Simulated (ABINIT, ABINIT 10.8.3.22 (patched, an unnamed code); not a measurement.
## AlP (P6_3mc): G0W0 on several meshes in ABINIT

How does the mesh move the gap of AlP (P6_3mc)?

Calculated with ABINIT 10.8.3.22 (patched build); LDA and many-body steps on it, plane waves.

## (1) Starting point

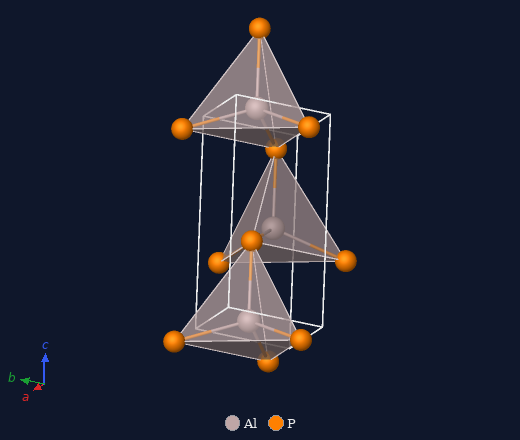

The cell as given, from a free direction (aluminium light grey, phosphorus orange). Some periodic images of atoms are drawn too.

Structure file:

```cif
data_structure
_symmetry_space_group_name_H-M 'P 1'
_symmetry_Int_Tables_number 1
_cell_length_a 3.8635
_cell_length_b 3.8635
_cell_length_c 6.3414
_cell_angle_alpha 90.000
_cell_angle_beta 90.000
_cell_angle_gamma 120.000
_cell_volume 81.97
loop_
_atom_site_label
_atom_site_type_symbol
_atom_site_fract_x
_atom_site_fract_y
_atom_site_fract_z
_atom_site_occupancy
Al1 Al 0.33333 0.66667 0.00007 1
Al2 Al 0.66667 0.33333 0.50007 1
P3 P 0.33333 0.66667 0.37493 1
P4 P 0.66667 0.33333 0.87493 1
```

The cell and positions are those that the Materials Project relaxed with its own functionals (PBE, PBE+U or r2SCAN), kept fixed. This is not the form that AlP usually takes at ambient conditions.

## (2) Empty states on the mesh, 3×3×2 mesh, 212 bands

This step: ABINIT 10.8.3.22 (patched build); DFT, LDA, plane waves, norm-conserving pseudopotentials.

The sums over transitions need many empty states on a uniform mesh; this step solves for them.

run.abi

```
acell 3*1.0 Angstrom
rprim 
  3.863482788917 0.000000000021 0.000000000000
  -1.931741394477 3.345874242275 0.000000000000
  0.000000000000 0.000000000000 6.341443150000
ntypat 2
znucl 13 15
natom 4
typat 1 1 2 2
xred 
  0.333333333333 0.666666666667 0.000069000000
  0.666666666667 0.333333333333 0.500069000000
  0.333333333333 0.666666666667 0.374931000000
  0.666666666667 0.333333333333 0.874931000000
pp_dirpath "pseudos"
pseudos "Al.upf, P.upf"
ecut 18
ngkpt 3 3 2
nshiftk 1
shiftk 0 0 0
kptopt 1
chksymbreak 0
iscf -2
irdden 1
istwfk *1
nband 212
nbdbuf 18
tolwfr 1e-09
nstep 60
prtvol 0
indata_prefix "in"
outdata_prefix "out"
tmpdata_prefix "tmp"
```

The run is started by

```console
$ abinit run.abi > log
```

Numbers of over 12 decimals in the logs are rounded to 6 here.

Output:

```text
.Version 10.8.3.22 of ABINIT. v10.8.2 released Aug 2026.

 Symmetries : space group P6_3 m c (#186); Bravais hP (primitive hexag.)
[... echo of the input left out ...]
== DATASET  1 ==================================================================
-   mpi_nproc: 1, omp_nthreads: -1 (-1 if OMP is not activated)

--- !DatasetInfo
iteration_state: {dtset: 1, }
dimensions: {natom: 4, nkpt: 6, mband: 212, nsppol: 1, nspinor: 1, nspden: 1, mpw: 2040, }
cutoff_energies: {ecut:  18.0, pawecutdg:  -1.0, }
[...]
3.50255    3.50255    3.51463    3.52557    3.52859    3.52859    3.53266    3.55053
   3.55053    3.57129    3.57129    3.57876    3.57876    3.58737    3.61356    3.61357
   3.61509    3.65770    3.65801    3.66274
 prteigrs : prtvol=0 or 1, do not print more k-points.

== END DATASET(S) ==============================================================
================================================================================

 -outvars: echo values of variables after computation  --------
            nband         212
             nkpt           6
          spgroup         186
 [... the other variables as echoed above ...]

 Calculation completed.
```

The job ended after 90 s (1 MPI rank of Arm Neoverse V1, shared host; peak memory 0.1 GiB).

Numbers from this step:

| Property | Result |
| --- | --- |
| gap | 2.102 eV |
| k of the valence top | 0, 0, 0 |
| k of the conduction bottom | 0.3333, 0.3333, 0 |
| least direct gap | 2.257 eV |
| k points computed | 6 |
| lowest point of the top converged band, above the valence top | 89.5883 eV |

On this mesh the gap is 2.102 eV.

The density comes from a self-consistent run that is not shown.

## (3) Screening, 3×3×2 mesh, 83 bands, screening to 114.3 eV

The RPA dielectric matrix is built and inverted for each q.

This step: RPA screening on LDA, plane waves, norm-conserving pseudopotentials.

run.abi, as its differences from that of step 2:

```diff
@@ -22,10 +22,11 @@
 chksymbreak 0
-iscf -2
-irdden 1
 istwfk *1
-nband 212
-nbdbuf 18
-tolwfr 1e-09
-nstep 60
-prtvol 0
+occopt 1
+irdwfk 1
+optdriver 3
+nband 83
+ecuteps 4.2
+inclvkb 2
+awtr 1
+symchi 1
 indata_prefix "in"
```

The run is started by

```console
$ abinit run.abi > log
```

Output:

```text
.Version 10.8.3.22 of ABINIT. v10.8.2 released Aug 2026.

 Symmetries : space group P6_3 m c (#186); Bravais hP (primitive hexag.)
[... echo of the input left out ...]
== DATASET  1 ==================================================================
-   mpi_nproc: 1, omp_nthreads: -1 (-1 if OMP is not activated)

--- !DatasetInfo
iteration_state: {dtset: 1, }
dimensions: {natom: 4, nkpt: 6, mband: 83, nsppol: 1, nspinor: 1, nspden: 1, mpw: 2040, }
cutoff_energies: {ecut:  18.0, pawecutdg:  -1.0, }
electrons: {nelect:   1.60000000E+01, charge:   0.00000000E+00, occopt:   1.00000000E+00, tsmear:   1.00000000E-02, }

 SCREENING: Calculation of the susceptibility and dielectric matrices

 Based on a program developped by R.W. Godby, V. Olevano, G. Onida, and L. Reining.
 Incorporated in ABINIT by V. Olevano, G.-M. Rignanese, and M. Torrent.
.Using double precision arithmetic ; gwpc =  8

[... cell and pseudopotentials left out ...]
--------------------------------------------------------------------------------

 ==== K-mesh for the wavefunctions ====
 Number of points in the irreducible wedge :     6
[... list of points left out ...]
 Together with 12 symmetry operations and time-reversal symmetry
 yields    18 points in the full Brillouin Zone.

 ==== Q-mesh for the screening function ====
 Number of points in the irreducible wedge :     6
[... list of points left out ...]
 Together with 12 symmetry operations and time-reversal symmetry
 yields    18 points in the full Brillouin Zone.

 setmesh: FFT mesh size selected  =    18x   18x   36
          total number of points  =        11664

 vcoul_init : cutoff-mode = AUXILIARY_FUNCTION
 q-points for optical limit:   1
     1)      0.000010    0.000020    0.000030

- screening: taking advantage of time-reversal symmetry
- Maximum band index for partially occupied states nbvw = 8
- Remaining bands to be divided among processors   nbcw = 75
- Number of bands treated by each node ~75

 Number of electrons calculated from density =   16.0000; Expected =   16.0000
 average of density, n =  0.028923
 r_s =    2.0209
 omega_plasma =   16.4051 [eV]

 calculating chi0 at frequencies [eV] :
  1    0.000000E+00    0.000000E+00
  2    0.000000E+00    1.640510E+01

--------------------------------------------------------------------------------
  q-point number  1        q = ( 0.000000, 0.000000, 0.000000) [r.l.u.]
--------------------------------------------------------------------------------
[... chi0 elements left out ...]
 For q-point:  0.000010 0.000020 0.000030
  dielectric constant =  11.8394
  dielectric constant without local fields =  13.5567

  Average fulfillment of the sum rule on Im[epsilon] for q-point    1 :     76.22  [%]
[... wings left out ...]
  q-point number  2        q = ( 0.333333, 0.000000, 0.000000) [r.l.u.]
--------------------------------------------------------------------------------
[... chi0 elements left out ...]
  Average fulfillment of the sum rule on Im[epsilon] for q-point    2 :     80.37  [%]

 [... 4 further q-points ...]
```

Wall time 15 s (1 MPI rank); peak memory 0.16 GiB.

Numbers from this step:

```yaml
eps_infinity_with_local_fields_on_this_mesh_along_the_program_s_q_direction: 11.84
the_same_without_local_fields: 13.56
plasma_frequency: 16.41 eV
plane_waves_in_the_screening_matrix: 245
```

Local fields lower ε∞ by 13 %. On a Γ-centred mesh this coarse the value itself is usually too large, while a short band sum pulls it down.

## (4) 3×3×2

The self-energy is evaluated for the states that the input lists, and the levels follow from it, in one-shot runs by the linearised quasiparticle equation.

This step: G0W0 on LDA, plane waves, norm-conserving pseudopotentials.

run.abi, as its differences from that of step 3:

```diff
@@ -25,8 +25,17 @@
 irdwfk 1
-optdriver 3
+optdriver 4
 nband 83
+gwcalctyp 0
+ecutsigx 18
+symsigma 1
+nkptgw 2
+kptgw 
+  0.0000000000 0.0000000000 0.0000000000
+  0.3333333333 0.3333333333 0.0000000000
+bdgw 
+  7 10
+  6 11
 ecuteps 4.2
-inclvkb 2
-awtr 1
-symchi 1
+irdscr 1
+ppmodel 1
 indata_prefix "in"
```

The run is started by

```console
$ abinit run.abi > log
```

Output:

```text
.Version 10.8.3.22 of ABINIT. v10.8.2 released Aug 2026.

 Symmetries : space group P6_3 m c (#186); Bravais hP (primitive hexag.)
[... echo of the input left out ...]
== DATASET  1 ==================================================================
-   mpi_nproc: 1, omp_nthreads: -1 (-1 if OMP is not activated)

--- !DatasetInfo
iteration_state: {dtset: 1, }
dimensions: {natom: 4, nkpt: 6, mband: 83, nsppol: 1, nspinor: 1, nspden: 1, mpw: 2040, }
cutoff_energies: {ecut:  18.0, pawecutdg:  -1.0, }
electrons: {nelect:   1.60000000E+01, charge:   0.00000000E+00, occopt:   1.00000000E+00, tsmear:   1.00000000E-02, }

 SIGMA: Calculation of the GW corrections

 Based on a program developped by R.W. Godby, V. Olevano, G. Onida, and L. Reining.
 Incorporated in ABINIT by V. Olevano, G.-M. Rignanese, and M. Torrent.
.Using double precision arithmetic ; gwpc =  8

[... cell and pseudopotentials left out ...]
--------------------------------------------------------------------------------

 ==== K-mesh for the wavefunctions ====
 Number of points in the irreducible wedge :     6
[... list of points left out ...]
 Together with 12 symmetry operations and time-reversal symmetry
 yields    18 points in the full Brillouin Zone.

 ==== Q-mesh for screening function ====
 Number of points in the irreducible wedge :     6
[... list of points left out ...]
 Together with 12 symmetry operations and time-reversal symmetry
 yields    18 points in the full Brillouin Zone.

 vcoul_init : cutoff-mode = AUXILIARY_FUNCTION
 q-points for optical limit:   1
     1)      0.000010    0.000020    0.000030
 setmesh: FFT mesh size selected  =    27x   27x   48
          total number of points  =        34992

 Number of electrons calculated from density =   16.0000; Expected =   16.0000
 average of density, n =  0.028923
 r_s =    2.0209
 omega_plasma =   16.4051 [eV]

 === KS Band Gaps ===
  >>>> For spin  1
   Minimum direct gap =   2.2566 [eV], located at k-point      :   0.0000  0.0000  0.0000
   Fundamental gap    =   2.1020 [eV], Top of valence bands at :   0.0000  0.0000  0.0000
                                       Bottom of conduction at :   0.3333  0.3333  0.0000
 SIGMA fundamental parameters:
 PLASMON POLE MODEL  1
 number of plane-waves for SigmaX                 1985
 number of plane-waves for SigmaC and W            245
 number of plane-waves for wavefunctions          1985
 number of bands                                    83
 number of independent spin polarizations            1
 number of spinorial components                      1
 number of k-points in IBZ                           6
 number of q-points in IBZ                           6
 number of symmetry operations                      12
 number of k-points in BZ                           18
 number of q-points in BZ                           18
 number of frequencies for dSigma/dE                 9
 frequency step for dSigma/dE [eV]                0.25
 number of omega for Sigma on real axis              0
 max omega for Sigma on real axis  [eV]           0.00
 zcut for avoiding poles [eV]                     0.10

 EPSILON^-1 parameters (SCR file):
 dimension of the eps^-1 matrix on file            245
 dimension of the eps^-1 matrix used               245
 number of plane-waves for wavefunctions          1985
 number of bands                                    83
 number of q-points in IBZ                           6
 number of frequencies                               2
 number of real frequencies                          1
 number of imag frequencies                          1

 matrix elements of self-energy operator (all in [eV])

 Perturbative Calculation

--- !SelfEnergy_ee
iteration_state: {dtset: 1, }
kpoint     : [   0.000,    0.000,    0.000, ]
spin       : 1
KS_gap     :    2.257
QP_gap     :    3.175
Delta_QP_KS:    0.919
data: !SigmaeeData |
     Band     E0 <VxcDFT>   SigX SigC(E0)      Z dSigC/dE  Sig(E)    E-E0       E
        7   4.125 -11.863 -14.118   1.771   0.768  -0.302 -12.235  -0.372   3.753
        8   4.125 -11.863 -14.118   1.771   0.768  -0.302 -12.235  -0.372   3.753
        9   6.382  -9.607  -5.102  -3.809   0.785  -0.273  -9.060   0.547   6.929
       10   7.173 -10.176  -5.506  -3.994   0.781  -0.280  -9.647   0.528   7.701

--- !SelfEnergy_ee
iteration_state: {dtset: 1, }
kpoint     : [   0.333,    0.333,    0.000, ]
spin       : 1
KS_gap     :    4.560
QP_gap     :    5.433
Delta_QP_KS:    0.873
data: !SigmaeeData |
     Band     E0 <VxcDFT>   SigX SigC(E0)      Z dSigC/dE  Sig(E)    E-E0       E
        6   1.501 -10.566 -13.352   2.259   0.757  -0.320 -10.965  -0.400   1.101
        7   1.501 -10.566 -13.352   2.259   0.757  -0.320 -10.965  -0.400   1.101
        8   1.667 -10.640 -13.428   2.203   0.758  -0.319 -11.083  -0.444   1.224
        9   6.227  -8.291  -4.201  -3.552   0.798  -0.254  -7.861   0.429   6.657
       10  10.133 -10.702  -5.455  -4.453   0.765  -0.307 -10.095   0.607  10.740
       11  10.133 -10.702  -5.455  -4.453   0.765  -0.307 -10.095   0.607  10.740

== END DATASET(S) ==============================================================
================================================================================

 -outvars: echo values of variables after computation  --------
           etotal      0.0000000000E+00
            nband          83
             nkpt           6
          spgroup         186
 [... the other variables as echoed above ...]

 Calculation completed.
```

Run time: 19 s. Hardware: 1 MPI rank; peak memory 0.18 GiB.

This step gave:

| Property | Result |
| --- | --- |
| G0W0 gap on the points computed | 2.904 eV |
| starting gap on the mesh | 2.102 eV |
| k of the valence top | 0, 0, 0 |
| k of the conduction bottom | 0.3333, 0.3333, 0 |
| Z at the valence top | 0.768 |
| Z at the conduction bottom | 0.798 |
| least direct G0W0 gap on the computed points | 3.176 eV |

The gap on the mesh goes from 2.10 eV to 2.90 eV, a correction of +0.80 eV.

## (5) Empty states on the mesh, 6×6×4 mesh, 91 bands

This step: DFT, LDA, plane waves, norm-conserving pseudopotentials.

run.abi, as its differences from that of step 4:

```diff
@@ -17,3 +17,3 @@
 ecut 18
-ngkpt 3 3 2
+ngkpt 6 6 4
 nshiftk 1
@@ -22,20 +22,10 @@
 chksymbreak 0
+iscf -2
+irdden 1
 istwfk *1
-occopt 1
-irdwfk 1
-optdriver 4
-nband 83
-gwcalctyp 0
-ecutsigx 18
-symsigma 1
-nkptgw 2
-kptgw 
-  0.0000000000 0.0000000000 0.0000000000
-  0.3333333333 0.3333333333 0.0000000000
-bdgw 
-  7 10
-  6 11
-ecuteps 4.2
-irdscr 1
-ppmodel 1
+nband 91
+nbdbuf 8
+tolwfr 1e-09
+nstep 60
+prtvol 0
 indata_prefix "in"
```

The run is started by

```console
$ abinit run.abi > log
```

Output:

```text
.Version 10.8.3.22 of ABINIT. v10.8.2 released Aug 2026.

 Symmetries : space group P6_3 m c (#186); Bravais hP (primitive hexag.)
[... echo of the input left out ...]
== DATASET  1 ==================================================================
-   mpi_nproc: 1, omp_nthreads: -1 (-1 if OMP is not activated)

--- !DatasetInfo
iteration_state: {dtset: 1, }
dimensions: {natom: 4, nkpt: 21, mband: 91, nsppol: 1, nspinor: 1, nspden: 1, mpw: 2040, }
cutoff_energies: {ecut:  18.0, pawecutdg:  -1.0, }
[...]
1.69005    1.69005    1.69554    1.69554    1.73296    1.73296    1.75066    1.79655
   1.79655    1.80941    1.81784    1.81784    1.82004    1.82858    1.84963    1.85700
   1.85883    1.85883    1.87216
 prteigrs : prtvol=0 or 1, do not print more k-points.

== END DATASET(S) ==============================================================
================================================================================

 -outvars: echo values of variables after computation  --------
            nband          91
             nkpt          21
          spgroup         186
 [... the other variables as echoed above ...]

 Calculation completed.
```

It took 90 s on 1 MPI rank; peak memory 0.12 GiB.

This step gave:

| Property | Result |
| --- | --- |
| gap | 1.808 eV |
| k of the valence top | 0, 0, 0 |
| k of the conduction bottom | 0.5, 0, 0 |
| least direct gap | 2.257 eV |
| k points computed | 21 |
| lowest point of the top converged band, above the valence top | 44.25 eV |

On this mesh the gap is 1.808 eV.

[end of part 1 of 2]

[Paths, hosts, dates, memory and timing lines, banners, echoed tables and standing remarks are left out of the program output.]

[Logs are printed without paths, hosts, clocks, repeated set-up lines and the standing remarks that a program may print on its own settings, such as how far it seeks lower states.]

[Runs of the session that timed out or met a known fault of the program may be left out.]

[Hosts, paths, dates, database ids (printed as entryN), source tags and the programs' standing remarks are cut or masked in the printed files.]

[G0W0 gaps are taken among the corrected bands and points alone; a level outside them can change the order at an edge.]

[Where the unnamed code stands beside ABINIT at settings called matched, ABINIT's density can come from a denser mesh and the files from another edition; pairs whose starting gaps differed by over 0.03 eV were left out, so agreement reads better than it is.]
